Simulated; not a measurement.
# B2H (quartet): wave-function methods side by side at distance B1–H3 = 1.416 Å, 6-31G, part 2 of 2

Gaussian basis; 6-31G, core rule «outside noble gas», up to 2 orbitals frozen. The steps go on from the part before.

## (14) CASSCF and MRCISD+Q, 7 electrons in 9 orbitals

File in.yaml:

```yaml
crystal:
  periodic: [false, false, false]
  atoms:
    - {symbol: B, position_ang: [0.000000, 0.000000, 0.034809]}
    - {symbol: B, position_ang: [0.000000, 0.000000, -1.485618]}
    - {symbol: H, position_ang: [0.000000, 0.000000, 1.450809]}
basis:
  gaussian: {orbitals: 6-31G}
magnetization: {spin_polarized: false, initial_magnetization: 3}
correlation: {method: fic_mrcisd_q, electrons: outside_noble_gas, active_space: {window: {electrons: 7, orbitals: 9}, shells: [{species: B, l: s, shell: 2}, {species: B, l: p, shell: 2}, {species: H, l: s, shell: 1}]}}
```

Command:

```
$ dft run in.yaml --threads 1 --pin off --events-out ev --progress --plain --max-ram 2393MiB
```

Log, cut to the lines that bear on the results:

```text
Functional definition: HF
  name "HF"
  cite "Fock, Z. Phys. 61, 126 (1930) doi:10.1007/BF01340294"
  parent pbe
[...]
440 factors; integrals over basis functions are off by at most 8.7e-8 eV
[...]
mean field -1353.91753254 eV, -49.7555516026 hartree, gradient 1.0e-6 eV, S^2 3.750000; 0 other end points of the search recorded, 0 dependent functions left out
reference -1353.91753254 eV, -49.7555516026 hartree; 7, 4 occupied and 13, 16 virtual orbitals, 440 factors
state -1355.83468208 eV, -49.8260055486 hartree
contracted CI cycle   1: correlation 0.00000000 eV, 0.0000000000 hartree, residual 5.30e0 eV
contracted CI cycle   2: correlation -0.60755177 eV, -0.0223271158 hartree, residual 1.12e0 eV
contracted CI cycle   3: correlation -0.63081200 eV, -0.0231819133 hartree, residual 2.09e-1 eV
contracted CI cycle   4: correlation -0.63169172 eV, -0.0232142424 hartree, residual 4.44e-2 eV
contracted CI cycle   5: correlation -0.63172670 eV, -0.0232155279 hartree, residual 1.03e-2 eV
contracted CI cycle   6: correlation -0.63172858 eV, -0.0232155973 hartree, residual 2.35e-3 eV
contracted CI cycle   7: correlation -0.63172868 eV, -0.0232156008 hartree, residual 5.52e-4 eV
state -1355.83468208 eV, -49.8260055486 hartree; corrected -1356.47611217 eV, -49.8495776697 hartree
Total energy: -1356.47611217 eV, -49.8495776697 hartree
Checks for a lower state left out: starts, orbital_swaps
```

It took 5.5 s on 1 thread of Intel Xeon at 2.50GHz, shared host; peak memory 0.33 GiB.

From the report: 1,184 determinants; active occupations 1.97, 1.95, 1.00, 0.98, 0.98, 0.04, 0.03, 0.03, 0.01.

## (15) CASSCF and NEVPT2, 7 electrons in 9 orbitals

File in.yaml:

```yaml
crystal:
  periodic: [false, false, false]
  atoms:
    - {symbol: B, position_ang: [0.000000, 0.000000, 0.034809]}
    - {symbol: B, position_ang: [0.000000, 0.000000, -1.485618]}
    - {symbol: H, position_ang: [0.000000, 0.000000, 1.450809]}
basis:
  gaussian: {orbitals: 6-31G}
magnetization: {spin_polarized: false, initial_magnetization: 3}
correlation: {method: sc_nevpt2, electrons: outside_noble_gas, active_space: {window: {electrons: 7, orbitals: 9}, shells: [{species: B, l: s, shell: 2}, {species: B, l: p, shell: 2}, {species: H, l: s, shell: 1}]}}
```

Same command.

Log:

```text
Functional definition: HF
  name "HF"
  cite "Fock, Z. Phys. 61, 126 (1930) doi:10.1007/BF01340294"
  parent pbe
  exchange = exact_x
  correlation = 0
440 factors; integrals over basis functions are off by at most 8.7e-8 eV
mean field evaluation 1: about -1352.2573 eV, gradient 9.4e0 eV
mean field evaluation 2: about -1352.2638 eV, gradient 9.4e0 eV
mean field evaluation 4: about -1353.8842 eV, gradient 1.6e0 eV
mean field evaluation 8: about -1353.9174 eV, gradient 1.2e-1 eV
mean field -1353.91753254 eV, -49.7555516026 hartree, gradient 1.0e-6 eV, S^2 3.750000; 0 other end points of the search recorded, 0 dependent functions left out
reference -1353.91753254 eV, -49.7555516026 hartree; 7, 4 occupied and 13, 16 virtual orbitals, 440 factors
state -1355.83468208 eV, -49.8260055486 hartree
state -1355.83468208 eV, -49.8260055486 hartree; corrected -1356.28961540 eV, -49.8427240397 hartree
Total energy: -1356.28961540 eV, -49.8427240397 hartree
Checks for a lower state left out: starts, orbital_swaps
```

It took 3.8 s on 1 thread of Intel Xeon at 2.50GHz, shared host.

From the report: 1,184 determinants; active occupations 1.97, 1.95, 1.00, 0.98, 0.98, 0.04, 0.03, 0.03, 0.01.

## (16) Full CI

File in.yaml:

```yaml
crystal:
  periodic: [false, false, false]
  atoms:
    - {symbol: B, position_ang: [0.000000, 0.000000, 0.034809]}
    - {symbol: B, position_ang: [0.000000, 0.000000, -1.485618]}
    - {symbol: H, position_ang: [0.000000, 0.000000, 1.450809]}
basis:
  gaussian: {orbitals: 6-31G}
magnetization: {spin_polarized: false, initial_magnetization: 3}
correlation: {method: fci, electrons: outside_noble_gas}
```

The command is unchanged.

Log:

```text
Functional definition: HF
  name "HF"
  cite "Fock, Z. Phys. 61, 126 (1930) doi:10.1007/BF01340294"
  parent pbe
  exchange = exact_x
  correlation = 0
440 factors; integrals over basis functions are off by at most 8.7e-8 eV
mean field evaluation 1: about -1352.2573 eV, gradient 9.4e0 eV
mean field evaluation 2: about -1352.2638 eV, gradient 9.4e0 eV
mean field evaluation 4: about -1353.8842 eV, gradient 1.6e0 eV
mean field evaluation 8: about -1353.9174 eV, gradient 1.2e-1 eV
mean field -1353.91753254 eV, -49.7555516026 hartree, gradient 1.0e-6 eV, S^2 3.750000; 0 other end points of the search recorded, 0 dependent functions left out
mean field evaluation 16: about -1353.5203 eV, gradient 4.0e0 eV
2 core orbitals not correlated: weight in the atoms' cores, before any rotation towards them, 1.000 or more for the frozen orbitals, at most 0.000 for the correlated occupied ones
reference -1353.91753254 eV, -49.7555516026 hartree; 5, 2 occupied and 13, 16 virtual orbitals, 440 factors
state -1356.48088771 eV, -49.8497531676 hartree
Total energy: -1356.48088771 eV, -49.8497531676 hartree
```

It took 8 s on 1 thread of Intel Xeon at 2.50GHz, shared host.

From the report: 331,072 determinants, symmetry A2.

## (17) How many determinants matter

Natural occupations of the FCI state about the gap (report; correlated orbitals 1 to 10): 1.958, 1.946, 0.993, 0.978, 0.978, 0.046, 0.032, 0.032, 0.014, 0.006. The count of effectively unpaired electrons, Σ n²(2 − n)², is 3.03; a single determinant of this spin has 3.

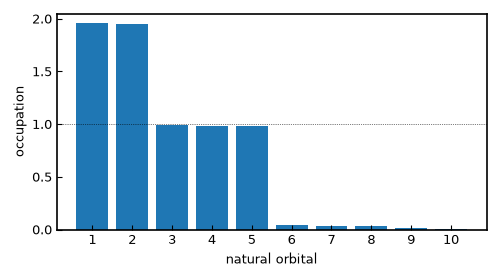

Natural occupations of the FCI state.

## (18) The ladder

The yardstick is full CI for this spin, exact in this basis with these frozen cores. Rows without a time come out of other runs: HF, MP2 and CCSD of CCSD(T), CCSDT of CCSDT(Q), CASSCF and MRCISD of the multireference runs. The times of RCCSD(T), UCCSD(T) include forces.

```
          method  energy from the lowest RHF (meV)  from FCI (meV)    time
             RHF                               0.0         +2563.4        
             UHF                             -50.6         +2512.8        
            RMP2                           -1853.0          +710.4        
            UMP2                           -1867.8          +695.6        
            CISD                           -2402.5          +160.9   1.4 s
           RCCSD                           -2475.6           +87.8        
           UCCSD                           -2476.9           +86.5        
        RCCSD(T)                           -2536.6           +26.8  0.75 s
        UCCSD(T)                           -2537.3           +26.1  0.94 s
         BCCD(T)                           -2536.0           +27.4   0.7 s
          RCCSDT                           -2557.5            +5.9        
          UCCSDT                           -2558.0            +5.4        
          CISDTQ                           -2560.6            +2.8    12 s
       RCCSDT(Q)                           -2561.8            +1.6   2.7 s
       UCCSDT(Q)                           -2562.3            +1.1   3.8 s
         RCCSDTQ                           -2563.1            +0.3    24 s
         UCCSDTQ                           -2563.6            -0.2    21 s
     CASSCF pair                            -567.6         +1995.8        
     NEVPT2 pair                           -1922.8          +640.6  0.49 s
     MRCISD pair                           -2437.8          +125.6        
   MRCISD+Q pair                           -2548.8           +14.6   2.2 s
  CASSCF valence                           -1917.2          +646.2        
  NEVPT2 valence                           -2372.1          +191.3   3.8 s
  MRCISD valence                           -2548.9           +14.5        
MRCISD+Q valence                           -2558.6            +4.8   5.5 s
             FCI                           -2563.4               0     8 s
```

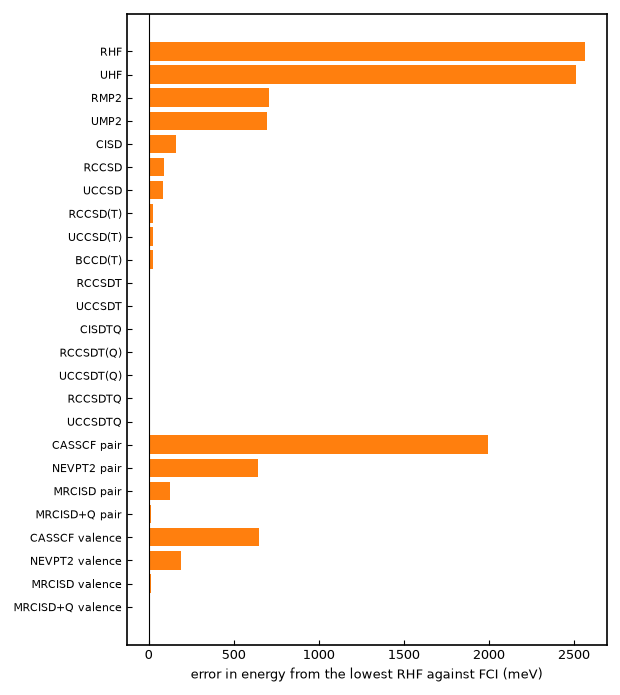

Error of each method against FCI.

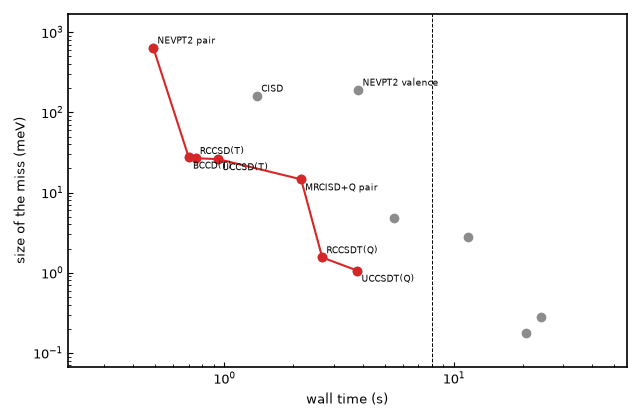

Miss against cost. Red marks the levels that no quicker level drawn beats (of those quicker than the yardstick), and the dashed line is the time of FCI. Only those levels and the largest misses are named. Times are from a shared host.

## (19) Results

The summary covers parts 1 to 2.

| quantity | value |
| --- | --- |
| FCI below the RHF energy | -2.5634 eV |
| RMP2 from FCI | +710.4 meV |
| UMP2 from FCI | +695.6 meV |
| RCCSD from FCI | +87.8 meV |
| RCCSD(T) from FCI | +26.8 meV |
| UCCSD(T) from FCI | +26.1 meV |
| RCCSDT(Q) from FCI | +1.6 meV |
| UCCSDT(Q) from FCI | +1.1 meV |
| NEVPT2 pair from FCI | +640.6 meV |
| MRCISD+Q pair from FCI | +14.6 meV |
| NEVPT2 valence from FCI | +191.3 meV |
| levels within 1 kcal/mol (43 meV) | RCCSD(T), UCCSD(T), BCCD(T), RCCSDT, UCCSDT, CISDTQ, RCCSDT(Q), UCCSDT(Q), RCCSDTQ, UCCSDTQ, MRCISD+Q pair, MRCISD valence, MRCISD+Q valence |
| T1 diagnostic | 0.023 |
| effectively unpaired electrons | 3.03 |

RCCSD(T) misses by +26.8 meV, 1.0 % of the correlation energy. One determinant dominates. Of the multireference levels listed MRCISD+Q valence comes nearest in total energy (+4.8 meV), which doesn't show that its space is the better one. These misses are within one basis, not against nature; the frozen cores of restricted and unrestricted runs differ, which can shift their rows.

UCCSDT(Q) reaches 1.1 meV from the reference in 3.8 s, where FCI took 8 s; the quickest level in the cost chart, NEVPT2 pair, takes 0.49 s and misses by 640.6 meV.
